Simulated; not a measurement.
# Single-point calculation, with input and output: KCu4Se3

The run: single-point calculation of KCu4Se3 (8 atoms in the cell). Method and program: DFT, PBE, plane waves, PAW, no spin polarisation.

The structure derives from a Materials Project entry. Figures and captions count atoms from 1; the log counts them from 0 in places.

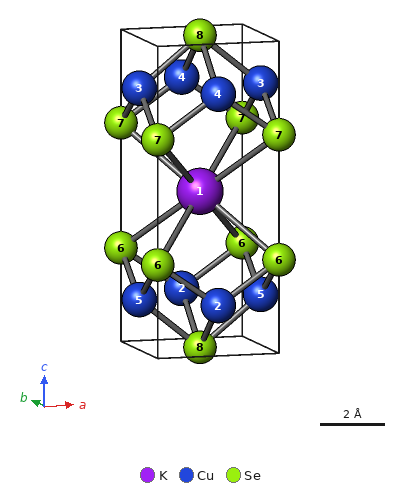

**Figure 1.** The structure as given in the input (ball-and-stick view of the cell of the calculation, seen slightly off an axis; atoms are numbered from 1 in the order of the input). Near neighbours in the crystal (not all of them lie inside the picture): K has 8 Se at 3.47 Å; Cu has 4 Se at 2.44 to 2.57 Å; Se has 4 Cu at 2.44 Å and 4 K at 3.47 Å; Se has 8 Cu at 2.57 Å.

**The input**
```yaml
crystal:
  lattice:
    - [4.0147063189, 0.0, 0.0]
    - [0.0, 4.0147063189, 0.0]
    - [0.0, 0.0, 9.984595807]
  atoms:
    - { symbol: K, position: [0.5, 0.5, 0.5] }
    - { symbol: Cu, position: [0.5, 0.0, 0.1613573985] }
    - { symbol: Cu, position: [0.0, 0.5, 0.8386426015] }
    - { symbol: Cu, position: [0.5, 0.0, 0.8386426015] }
    - { symbol: Cu, position: [0.0, 0.5, 0.1613573985] }
    - { symbol: Se, position: [0.0, 0.0, 0.2995641189] }
    - { symbol: Se, position: [0.0, 0.0, 0.7004358811] }
    - { symbol: Se, position: [0.5, 0.5, 0.0] }
basis:
  ecutwfc: 420
kpoints:
  mp_grid: { grid: [4, 4, 2] }
  band_path:
    path:
      - [[0.0, 0.0, 0.0], [0.0, 0.5, 0.0], [0.5, 0.5, 0.0], [0.0, 0.0, 0.0], [0.0, 0.0, 0.5], [0.0, 0.5, 0.5], [0.5, 0.5, 0.5], [0.0, 0.0, 0.5]]
      - [[0.0, 0.5, 0.0], [0.0, 0.5, 0.5]]
      - [[0.5, 0.5, 0.0], [0.5, 0.5, 0.5]]
    npoints: 14
hamiltonian:
  xc: pbe
scf:
  occupations: { method: fermi_dirac, width: 0.15 }
  n_extra_bands: 20
output:
  forces: true
  stress: true
  eigenvalues: true
  populations: true
  dos: { projected: true, de: 0.02, nscf_kmesh: { grid: [6, 6, 3] } }
  bader: true
  write_density: true
  write_potential: true
  elf: true
  volumetric_format: npy
```

Machine: 1 thread of Intel Xeon @ 2.50GHz (Skylake/Cascade Lake), 189 GiB of memory available, shared host.

Launched with:
```bash
dft run input.yaml --threads 1 --pin off --max-ram 2560MiB --backend cpu --events-out ev --progress --plain --runs-dir out
```

**Log**
```
scf.n_extra_bands = 20 over 67 filled bands (N_el = 133.0): the run solves 87 bands
Engine: dft, x86_64-unknown-linux-gnu
Pseudopotentials: kind: paw
Pseudopotential: K, paw, valence charge 9, recommended cutoff 420 eV (normal), K.paw
Pseudopotential: Cu, paw, valence charge 19, recommended cutoff 420 eV (normal), Cu.paw
Pseudopotential: Se, paw, valence charge 16, recommended cutoff 420 eV (normal), Se.paw
Functional definition: PBE
  parameter kappa = 0.804
  parameter beta = 0.06672455060314922
  exchange = pbe_x(kappa = kappa, mu = beta*pi^2/3)
  correlation = pbe_c(beta = beta)
Crystal: 8 atoms, lattice volume = 160.930 Å³
Basis set: ecut = 420 eV, 3145 PW (Γ), exchange–correlation on 54×54×144 points (8 copies of the dense FFT grid, shifted against one another)
Bands: 87, of which v1, the nominal top of the filled ones, is band 67 counted from 1 (66 counted from 0)
Symmetry: 16 space group operations
Space group: P4/mmm (ITA 123), of the structure as read, at distance tolerance 5.4e-5 Å
k-points: 12 of 32
Non-local potential: K, projectors of the file, l = 0: 3, l = 1: 2, l = 2: 2
Non-local potential: Cu, projectors of the file, l = 0: 3, l = 1: 2, l = 2: 3, l = 3: 1
Non-local potential: Se, projectors of the file, l = 0: 2, l = 1: 2, l = 2: 3, l = 3: 1
PAW form: soft (Blöchl's): semilocal exchange-correlation on the pseudo side does not see the compensation charge
PAW one-centre angular grid: K, 110 points (default); XC on 64 Gauss nodes
PAW one-centre angular grid: Cu, 590 points (default); XC on 64 Gauss nodes
PAW one-centre angular grid: Se, 590 points (default); XC on 64 Gauss nodes
Initial density: superposition of atomic densities (neutral atoms: chi_scale 0, normalization atom), corrected by the library's trained network
Initial wavefunctions: pseudopotential atomic-orbital guess
Functional: x = pbe(κ = 0.804, μ = 0.2195149727645171), c = pbe(β = 0.06672455060314922)
SCF iter   1: F=—  HF=-44448.685588 eV  |F-HF|=—  |Δ(HF+E_count)|=         —  Δρ=1.72e-3  dr2=7.44e-3  ethr=1.77e-3  ⟨swp⟩=6.1  Hψ=4016  notcnv=0  defer=16
preconditioner: auto → LDOS  [metal: Δε(μ)=0.176 eV  Ē_g=10.866 eV  σ=0.150 eV  W_gap=0.28  n_scr=56 (ndim 8)  ℏωp=24.3 eV  f_vac=0.137  D(μ)=2.67/eV (n_scr^D=16)  β→1.0]
SCF iter   2: F=—  HF=-44448.685141 eV  |F-HF|=—  |Δ(HF+E_count)|=   4.47e-4  Δρ=5.72e-4  dr2=9.91e-4  ethr=5.59e-6  ⟨swp⟩=2.0  Hψ=1666  notcnv=0  defer=16
SCF iter   3: F=—  HF=-44448.684904 eV  |F-HF|=—  |Δ(HF+E_count)|=   2.37e-4  Δρ=2.69e-4  dr2=1.99e-4  ethr=7.45e-7  ⟨swp⟩=2.0  Hψ=1542  notcnv=0  defer=16
SCF iter   4: F=—  HF=-44448.684847 eV  |F-HF|=—  |Δ(HF+E_count)|=   5.66e-5  Δρ=7.33e-5  dr2=2.28e-5  ethr=1.49e-7  ⟨swp⟩=2.0  Hψ=1522  notcnv=0  defer=16
SCF iter   5: F=—  HF=-44448.684850 eV  |F-HF|=—  |Δ(HF+E_count)|=   2.75e-6  Δρ=9.78e-5  dr2=9.52e-6  ethr=1.71e-8  ⟨swp⟩=2.0  Hψ=1306  notcnv=0  defer=16
SCF iter   6: F=—  HF=-44448.684848 eV  |F-HF|=—  |Δ(HF+E_count)|=   2.24e-6  Δρ=1.38e-5  dr2=2.74e-7  ethr=7.16e-9  ⟨swp⟩=2.0  Hψ=1244  notcnv=0  defer=16
SCF iter   7: F=-44448.684848 eV  HF=-44448.684848 eV  |F-HF|=5.10e-8  |Δ(HF+E_count)|=  8.15e-10  Δρ=7.51e-6  dr2=6.29e-8  ethr=7.52e-11  ⟨swp⟩=13.3  Hψ=7451  notcnv=0
SCF 1 converged in 7 iterations: F = -44448.684848 eV  dr2 = 6.29e-8
  greatest PAW one-centre occupation: 1.000 electrons in one spin orbital (limit 2), on the Cu atom at site 4 (counted from 0), in its partial waves of l = 0
```

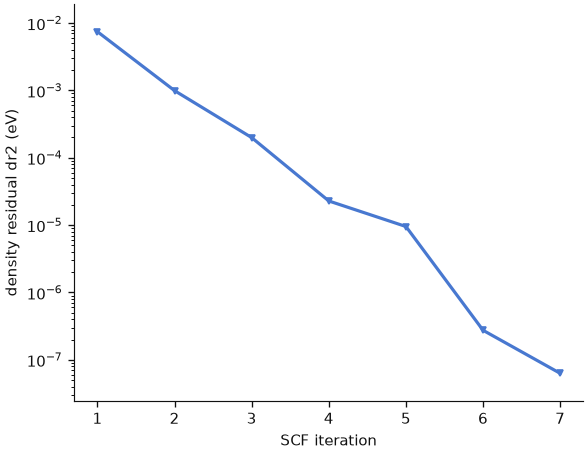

**Figure 2.** Convergence of the self-consistent field: density residual dr2 against the SCF iteration. The residual falls at every step.

```
NSCF: frozen V_eff on 129 k-points
NSCF: frozen V_eff on 20 k-points
SCF converged after 7 iterations
Free energy (F): -44448.684848 eV
Harris-Foulkes:  -44448.684848 eV  (|F-HF|=5.10e-8)
Internal energy: -44448.474081 eV  (E = F + TS)
E sigma→0 (E₀):  -44448.579464 eV
Entropy (-TS):   -0.210767 eV (-26.346 meV/atom)
Fermi energy:    9.774421 eV
--- Per-component energies (eV) ---
  E_band       = -3085.868973
  E_kinetic    = 1809.705368
  E_local      = -35258.407569  (includes V_loc(G=0)·N_el)
  E_nonlocal   = -178.156820
  E_hartree    = 16346.913474
  E_xc         = -801.474363
  E_vxc        = -915.817675  (∫ρ·V_xc dr)
  E_paw        = -13198.780471  (= ΣΔE_a)
  E_vpaw       = -1236.976270  (= ΣTr[D̂ρ^β])
  E_aug_tail   = -0.000685  (compensation charges beyond the density's cutoff)
  E_ewald      = -13168.273014
  E_smearing   = -0.210767  (= −TS)
  E_closure    = -0.000000  (closes the sum)
  Σ components = -44448.684848   (vs F -44448.684848, Δ=0.00e0)
--- Forces (eV/Å), atoms counted from 1 ---
  atom   1  K      0.00000000    -0.00000000     0.00000000
  atom   2  Cu     0.00000000     0.00000000    -0.00007195
  atom   3  Cu     0.00000000     0.00000000     0.00007195
  atom   4  Cu     0.00000000     0.00000000     0.00007195
  atom   5  Cu     0.00000000     0.00000000    -0.00007195
  atom   6  Se     0.00000000     0.00000000    -0.00000799
  atom   7  Se     0.00000000     0.00000000     0.00000799
  atom   8  Se     0.00000000     0.00000000     0.00000000
  max |Σ_I F_I| component: 3.47e-18 eV/Å
--- Stress (GPa, compression-positive) ---
       -0.003083       0.000000       0.000000
        0.000000      -0.003083      -0.000000
        0.000000      -0.000000       0.002652
  P = ⅓ Tr σ = -0.0012 GPa (-0.012 kbar)
--- Band table (eV; the first three rows and the last of 12) ---
  k-point 0: bands = ["-102.3282", "-102.3282", "-102.3263", "-102.3262", "-59.7408", "-59.7393", "-59.7381", "-59.7367", "-59.7260", "-59.7260", "-59.7258", "-59.7258", "-59.7093", "-59.7093", "-59.7093", "-59.7093", "-38.5521", "-38.5521", "-38.5507", "-38.5486", "-38.5464", "-37.9202", "-37.9202", "-37.9162", "-37.9162", "-37.9143", "-37.9143", "-37.9142", "-37.9142", "-37.9073", "-37.9071", "-20.9286", "-4.5887", "-4.4846", "-4.3727", "-4.3727", "-3.5207", "-3.4757", "3.6141", "4.7049", "5.4708", "5.4708", "5.5726", "5.9816", "5.9816", "6.1723", "6.1723", "6.6619", "6.6943", "6.7186", "7.2771", "7.5806", "7.5806", "7.7717", "7.8833", "7.8953", "7.8979", "7.9108", "8.1483", "8.1483", "8.2490", "8.2522", "8.9648", "8.9648", "9.8456", "10.1102", "10.1102", "10.3956", "12.2232", "12.4004", "12.9147", "13.3609", "13.6804", "14.9037", "14.9037", "14.9866", "16.4125", "16.6671", "16.7564", "16.7564", "17.1083", "17.3071", "17.3071", "17.4358", "19.2757", "20.1341", "20.5831"]
  k-point 1: bands = ["-102.3282", "-102.3282", "-102.3263", "-102.3262", "-59.7408", "-59.7393", "-59.7380", "-59.7367", "-59.7259", "-59.7259", "-59.7258", "-59.7258", "-59.7093", "-59.7093", "-59.7093", "-59.7093", "-38.5521", "-38.5521", "-38.5507", "-38.5486", "-38.5464", "-37.9202", "-37.9202", "-37.9162", "-37.9162", "-37.9143", "-37.9143", "-37.9142", "-37.9142", "-37.9073", "-37.9071", "-20.9286", "-4.6723", "-4.3727", "-4.3727", "-4.3335", "-3.7574", "-3.3029", "3.5004", "5.1753", "5.2094", "5.4698", "5.4698", "5.9842", "5.9842", "6.1721", "6.1721", "6.6620", "6.6982", "6.7185", "7.2816", "7.5796", "7.5796", "7.7656", "7.7669", "7.8834", "7.8979", "8.1434", "8.1434", "8.2060", "8.2490", "8.2522", "8.9598", "8.9598", "9.1410", "10.1320", "10.1320", "11.4989", "11.9961", "12.4905", "12.6281", "12.8838", "14.3088", "14.5610", "14.8013", "14.8013", "15.5337", "16.5393", "16.5393", "17.0613", "17.4358", "18.1803", "18.1803", "18.4750", "18.7931", "19.4639", "19.4639"]
  k-point 2: bands = ["-102.3279", "-102.3279", "-102.3265", "-102.3265", "-59.7404", "-59.7389", "-59.7384", "-59.7370", "-59.7242", "-59.7241", "-59.7240", "-59.7240", "-59.7112", "-59.7112", "-59.7111", "-59.7111", "-38.5521", "-38.5521", "-38.5506", "-38.5485", "-38.5465", "-37.9201", "-37.9201", "-37.9162", "-37.9162", "-37.9143", "-37.9143", "-37.9143", "-37.9142", "-37.9072", "-37.9071", "-20.9230", "-4.5514", "-4.4971", "-4.3631", "-4.2395", "-3.4305", "-3.3971", "3.7778", "4.3584", "5.2786", "5.4068", "5.5417", "5.6158", "5.7543", "5.9941", "6.0794", "6.8335", "6.8588", "6.9015", "7.3321", "7.4382", "7.4995", "7.5859", "7.6502", "7.7201", "7.7433", "7.7527", "7.8101", "7.8649", "8.0307", "8.3266", "8.7686", "9.1211", "9.3594", "9.5895", "9.9496", "11.5391", "12.6095", "12.7707", "13.5408", "14.2980", "14.7311", "15.0177", "15.2730", "15.5738", "15.8143", "16.2376", "16.5794", "16.6284", "16.6782", "17.5872", "17.6520", "18.4856", "18.5822", "19.2223", "19.6184"]
  k-point 11: bands = ["-102.3272", "-102.3272", "-102.3272", "-102.3272", "-59.7394", "-59.7394", "-59.7379", "-59.7379", "-59.7302", "-59.7301", "-59.7227", "-59.7226", "-59.7130", "-59.7129", "-59.7051", "-59.7050", "-38.5522", "-38.5522", "-38.5503", "-38.5484", "-38.5465", "-37.9198", "-37.9198", "-37.9163", "-37.9163", "-37.9144", "-37.9144", "-37.9144", "-37.9144", "-37.9071", "-37.9070", "-20.9070", "-4.5241", "-4.5241", "-4.3755", "-3.7133", "-3.1817", "-3.1032", "3.6989", "3.6989", "4.8266", "4.8266", "5.1103", "5.7620", "5.7620", "6.1703", "6.8771", "6.9247", "7.0152", "7.0152", "7.0569", "7.0569", "7.2390", "7.3466", "7.5281", "7.5281", "7.6373", "7.6528", "7.6529", "7.6994", "7.7719", "7.8539", "7.8539", "8.3943", "8.3943", "8.4744", "8.4744", "11.8421", "12.5197", "12.5197", "13.4528", "13.7020", "14.5078", "15.0985", "15.0985", "16.5738", "16.5738", "17.8418", "17.8418", "18.2863", "18.3899", "18.5283", "18.6498", "19.0049", "20.5554", "20.5554", "20.9946"]
--- Löwdin populations: 8 sites ---
  site symbol       q [e]
     0      K      8.2751
     1     Cu     18.4388
     2     Cu     18.4388
     3     Cu     18.4388
     4     Cu     18.4388
     5     Se     16.7877
     6     Se     16.7877
     7     Se     16.7009
  spilling = 0.005213 (of n_electrons = 133.000000)
--- Bader charges: 8 sites ---
  site symbol  charge [e]  shift [e]
     0      K      0.8037     0.0000
     1     Cu      0.3559     0.0030
     2     Cu      0.3559     0.0030
     3     Cu      0.3559     0.0030
     4     Cu      0.3559     0.0030
     5     Se     -0.7828     0.0028
     6     Se     -0.7828     0.0028
     7     Se     -0.6617     0.0063
  estimated error of the sums over rays = 2.8e-4 e
```

**File bader_charges.tsv**
```
# site	symbol	x_ang	y_ang	z_ang	partial_charge_e	electrons	volume_ang3	relative_density_drop	shared_charge_e	partial_wave_shift_e
# quadrature_error_electrons = 2.8e-4
0	K	2.0074	2.0074	4.9923	0.80372	18.19628	21.62	-	0.80372	0.00000
1	Cu	2.0074	0.0000	1.6111	0.35591	28.64409	14.33	-	0.35591	0.00298
2	Cu	0.0000	2.0074	8.3735	0.35591	28.64409	14.33	-	0.35591	0.00298
3	Cu	2.0074	0.0000	8.3735	0.35591	28.64409	14.33	-	0.35591	0.00298
4	Cu	0.0000	2.0074	1.6111	0.35591	28.64409	14.33	-	0.35591	0.00298
5	Se	0.0000	0.0000	2.9910	-0.78285	34.78285	29.91	-	-0.78285	0.00283
6	Se	0.0000	0.0000	6.9936	-0.78284	34.78284	29.91	-	-0.78284	0.00283
7	Se	2.0074	2.0074	0.0000	-0.66167	34.66167	22.15	-	-0.66167	0.00628
```

**Results in brief**

| quantity | value |
| --- | --- |
| outcome | converged |
| space group (tolerance 0.01 Å) | P4/mmm (123) |
| electrons treated | 133 |
| free energy | −44448.6848 eV |
| Fermi energy | 9.774 eV |
| gap on the k-point mesh | none (metallic) |
| pressure | 0.00 GPa |
| largest force (length of the vector) | under 0.001 eV/Å |
| wall time | 4.2 min |
| peak memory | 1.1 GiB |

These settings are looser than, or depart from, a standard set-up, so the numbers are not reference values for this system. Results for this metal are sensitive to the k-point mesh.
